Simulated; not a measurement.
# Run report: HfIn15Ga16As32, single-point calculation (part 1 of 3)

HfIn15Ga16As32 (defect cell, 64 atoms in the cell), computed with DFT PBE, scalar-relativistic, plane waves, PAW, spin-polarised.

The structure derives from a Materials Project entry.

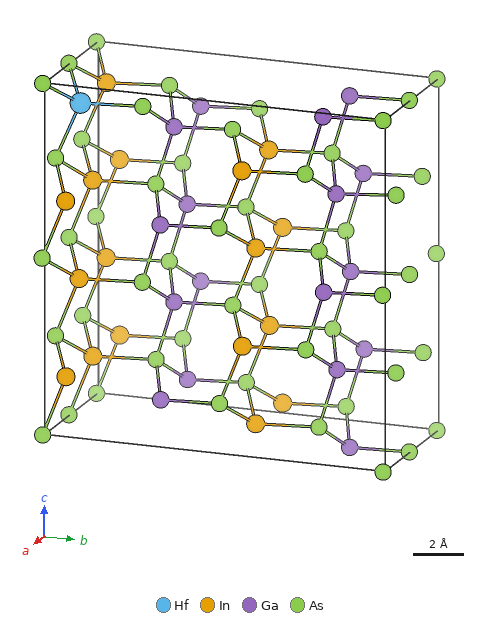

*The structure (ball-and-stick view of the cell of the calculation, seen slightly off an axis). An atom can appear more than once, as a periodic image.*

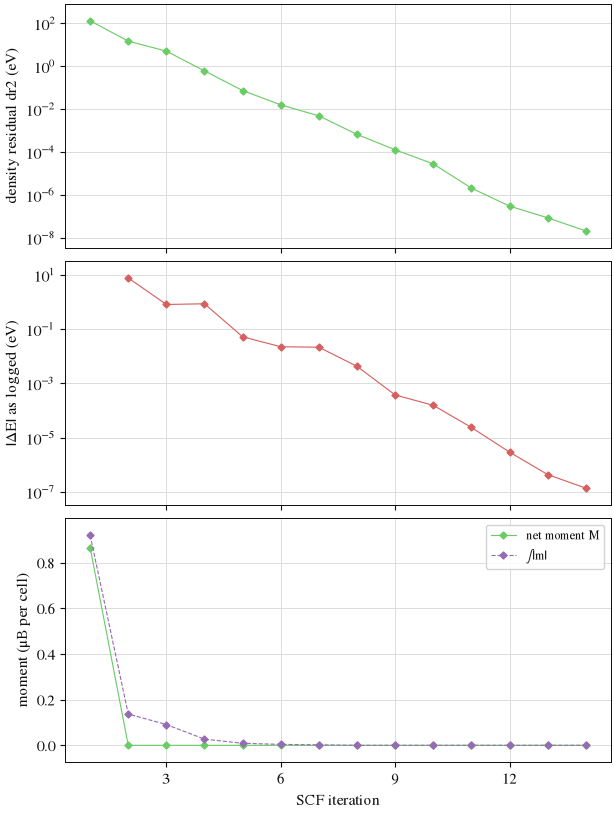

*Convergence of the self-consistent field: density residual dr2, size of the energy change and magnetic moment against the SCF iteration.*

The residual falls at every step. The net moment goes from 0.9 to 0.0 μB per cell, and ∫|m| falls to zero.

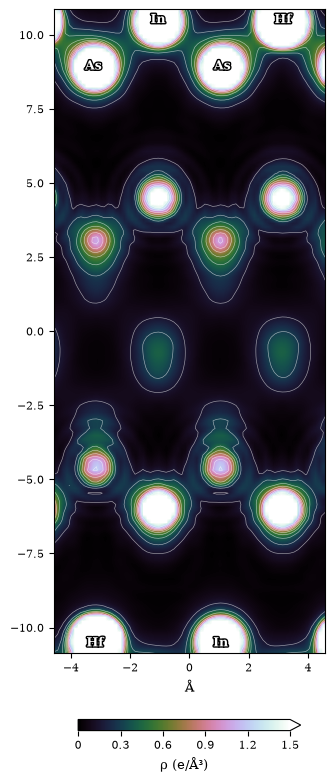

*Valence pseudo-density on the (011) plane of the calculation cell.*

Atoms in the plane: Hf, In and As. Hf–As (2.59 Å): the density is about 0.51 e/Å³ at the midpoint. In–As (2.68 Å): ρ at the midpoint is about 0.38 e/Å³. Away from the nuclei the density in this plane falls to 0.003 e/Å³ at its lowest. Core electrons are frozen (PAW), so the fields are smoothed inside the atomic spheres.

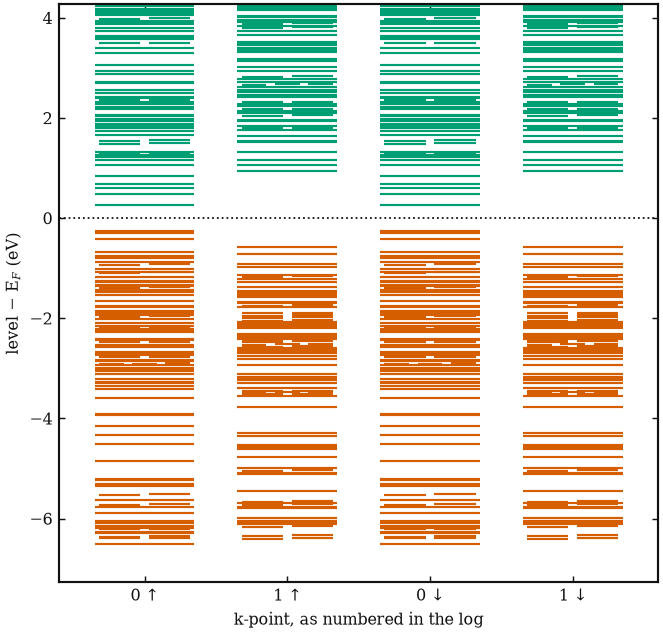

*Kohn–Sham levels near the Fermi level (dotted) at the few k-points that the log prints; levels within 0.02 eV of each other stand side by side.*

The system is metallic on the full mesh.

These pictures come from the run below.

Input file:
```yaml
crystal:
  lattice:
    - [4.22883, 7.324548, 0.0]
    - [0.0, -2.441516, -13.801021]
    - [-12.68649, 7.324548, -1.0e-06]
  atoms:
    - { symbol: Hf, position: [0.7673160617, 0.0681399062, 0.9223274189], spin: 0.2 }
    - { symbol: In, position: [0.2664511029, 0.0652261747, 0.9203742088] }
    - { symbol: In, position: [0.5150610676, 0.0641522421, 0.6725181805] }
    - { symbol: In, position: [0.3903730128, 0.5615072338, 0.7963179384] }
    - { symbol: In, position: [0.0175512521, 0.0642280455, 0.6724148505] }
    - { symbol: In, position: [0.8894925747, 0.5617364438, 0.7961003354] }
    - { symbol: In, position: [0.2655551436, 0.0642643815, 0.4227462] }
    - { symbol: In, position: [0.1401271367, 0.5627534377, 0.5465846443] }
    - { symbol: In, position: [0.7655503871, 0.0638983097, 0.4222478418] }
    - { symbol: In, position: [0.6403738897, 0.5631893195, 0.5471227368] }
    - { symbol: In, position: [0.0148696005, 0.0646655862, 0.1725216863] }
    - { symbol: In, position: [0.8908092211, 0.5634285854, 0.2974226123] }
    - { symbol: In, position: [0.5184403616, 0.0651199266, 0.172485431] }
    - { symbol: In, position: [0.3903669599, 0.5638043444, 0.2973554955] }
    - { symbol: In, position: [0.639428287, 0.5625837208, 0.0469503043] }
    - { symbol: In, position: [0.1403772126, 0.5630824264, 0.0466542101] }
    - { symbol: Ga, position: [0.9516385369, 0.8095514116, 0.9833706485] }
    - { symbol: Ga, position: [0.4532405806, 0.809395978, 0.9836222279] }
    - { symbol: Ga, position: [0.7027704768, 0.8088628762, 0.734282054] }
    - { symbol: Ga, position: [0.5758752891, 0.3127399235, 0.8578186087] }
    - { symbol: Ga, position: [0.2029548668, 0.8098672208, 0.7334016284] }
    - { symbol: Ga, position: [0.0800869421, 0.3130139909, 0.857975807] }
    - { symbol: Ga, position: [0.4526741168, 0.812154838, 0.484388519] }
    - { symbol: Ga, position: [0.3279043598, 0.3122347529, 0.6084432275] }
    - { symbol: Ga, position: [0.9531394483, 0.8117861237, 0.4845022491] }
    - { symbol: Ga, position: [0.8276330274, 0.3121623769, 0.6085074034] }
    - { symbol: Ga, position: [0.2032104595, 0.8125771094, 0.2341315825] }
    - { symbol: Ga, position: [0.0776836065, 0.3125229917, 0.3595863481] }
    - { symbol: Ga, position: [0.7029175394, 0.8115968579, 0.2347119341] }
    - { symbol: Ga, position: [0.5781413009, 0.3130484046, 0.3597785796] }
    - { symbol: Ga, position: [0.8283968988, 0.313608505, 0.1111515759] }
    - { symbol: Ga, position: [0.3278471318, 0.3132230482, 0.1096992069] }
    - { symbol: As, position: [0.9908194039, 0.9925281385, 0.9964552142], spin: 0.2 }
    - { symbol: As, position: [0.5053079185, 0.9928587733, 0.9964493307], spin: 0.2 }
    - { symbol: As, position: [0.7482615108, 0.9922850368, 0.7553501262], spin: 0.2 }
    - { symbol: As, position: [0.6225305547, 0.4919934154, 0.8747483679] }
    - { symbol: As, position: [0.2475714112, 0.9900775934, 0.7494924924] }
    - { symbol: As, position: [0.1220598281, 0.4924971451, 0.874513108] }
    - { symbol: As, position: [0.4978622918, 0.9922828113, 0.5001787813] }
    - { symbol: As, position: [0.3723765152, 0.4918639017, 0.6240605429] }
    - { symbol: As, position: [0.9970883705, 0.9918972183, 0.5001161015] }
    - { symbol: As, position: [0.8724064413, 0.4918128797, 0.6240343715] }
    - { symbol: As, position: [0.2487747482, 0.9930017686, 0.2484250826] }
    - { symbol: As, position: [0.1226955423, 0.4921407059, 0.3744241787] }
    - { symbol: As, position: [0.7481243085, 0.9917112491, 0.2496955165] }
    - { symbol: As, position: [0.622723339, 0.4929198604, 0.3746323195] }
    - { symbol: As, position: [0.8726344738, 0.493275852, 0.1245828644] }
    - { symbol: As, position: [0.3720197634, 0.4929695274, 0.1250102794] }
    - { symbol: As, position: [0.8143842671, 0.2587139047, 0.9383792635], spin: 0.2 }
    - { symbol: As, position: [0.3141328058, 0.2581374724, 0.9387159541] }
    - { symbol: As, position: [0.5639324183, 0.257362543, 0.6876766386] }
    - { symbol: As, position: [0.4390170777, 0.7555830331, 0.8130539265] }
    - { symbol: As, position: [0.0638365763, 0.2574469447, 0.6876719404] }
    - { symbol: As, position: [0.9394949765, 0.755530531, 0.8128825864] }
    - { symbol: As, position: [0.3138883985, 0.2574983808, 0.4378967912] }
    - { symbol: As, position: [0.1888586472, 0.7563066154, 0.5628657919] }
    - { symbol: As, position: [0.8137426641, 0.2572571678, 0.4379870464] }
    - { symbol: As, position: [0.6889357277, 0.7570348355, 0.5633561435] }
    - { symbol: As, position: [0.0643514666, 0.2578347218, 0.1884388611] }
    - { symbol: As, position: [0.9393802115, 0.7571813089, 0.3132976432] }
    - { symbol: As, position: [0.5638568162, 0.258412618, 0.1885446814] }
    - { symbol: As, position: [0.4388309529, 0.757492803, 0.3133600207] }
    - { symbol: As, position: [0.6890349656, 0.7564142028, 0.0637034192] }
    - { symbol: As, position: [0.1887951661, 0.7573668578, 0.0629759212] }
magnetization:
  spin_polarized: true
basis:
  ecutwfc: 420
  fft_grid_basis: typed
kpoints:
  mp_grid: { grid: [2, 1, 1] }
hamiltonian:
  xc: pbe
  pseudopotentials: { kind: paw }
scf:
  occupations: { method: gaussian, width: 0.05 }
output:
  forces: true
  stress: false
  eigenvalues: true
  bader: true
  write_density: true
  volumetric_format: npy
  populations: true
```

Run as:
```bash
dft run input.yaml --threads 8 --pin off --max-ram 16384MiB --backend cpu --events-out ev --progress --plain --runs-dir out
```

What the program printed:
```
Engine: dft, aarch64-unknown-linux-gnu
Pseudopotentials: kind: paw
Pseudopotential: Hf, paw, valence charge 26, recommended cutoff 420 eV (normal), Hf.paw
Pseudopotential: In, paw, valence charge 13, recommended cutoff 420 eV (normal), In.paw
Pseudopotential: Ga, paw, valence charge 13, recommended cutoff 420 eV (normal), Ga.paw
Pseudopotential: As, paw, valence charge 15, recommended cutoff 420 eV (normal), As.paw
Functional definition: PBE
  parameter kappa = 0.804
  parameter beta = 0.06672455060314922
  exchange = pbe_x(kappa = kappa, mu = beta*pi^2/3)
  correlation = pbe_c(beta = beta)
Crystal: 64 atoms, lattice volume = 1709.906 Å³
Basis set: ecut = 420 eV, 33435 PW (Γ), exchange–correlation on 120×192×200 points (8 copies of the dense FFT grid, shifted against one another)
Bands: 546, of which v1, the nominal top of the filled ones, is band 455 counted from 1 (454 counted from 0)
Symmetry: 1 space group operations
Space group: P1 (ITA 1), of the structure as read, at distance tolerance 1.2e-4 Å
Magnetic group: BNS 1.1 (UNI 1), of the structure as read, at distance tolerance 1.2e-4 Å
k-points: 2
Non-local potential: Hf, projectors of the file, l = 0: 3, l = 1: 2, l = 2: 2, l = 3: 3
Non-local potential: In, projectors of the file, l = 0: 2, l = 1: 2, l = 2: 2, l = 3: 2
Non-local potential: Ga, projectors of the file, l = 0: 2, l = 1: 2, l = 2: 3, l = 3: 1
Non-local potential: As, projectors of the file, l = 0: 2, l = 1: 2, l = 2: 3, l = 3: 1
PAW form: soft (Blöchl's): semilocal exchange-correlation on the pseudo side does not see the compensation charge
PAW one-centre angular grid: Hf, 590 points (default); XC on 64 Gauss nodes
PAW one-centre angular grid: In, 590 points (default); XC on 64 Gauss nodes
PAW one-centre angular grid: Ga, 590 points (default); XC on 64 Gauss nodes
PAW one-centre angular grid: As, 590 points (default); XC on 64 Gauss nodes
Initial density: superposition of atomic densities (chi_scale 0.1, normalization cell, long waves kept (reshape's long-wave potential 0.54 eV rms))
Starting moments: Σ|m| = 1 μB on 5 of 64 sites
Initial wavefunctions: pseudopotential atomic-orbital guess
Functional: x = pbe(κ = 0.804, μ = 0.2195149727645171), c = pbe(β = 0.06672455060314922)
```

Run time: the run behind this (64 atoms in its input) took 3.6 min on 8 threads of Arm Neoverse V2, with a peak memory of 11 GiB. The host was shared, so the time is rough. The program was a development build.
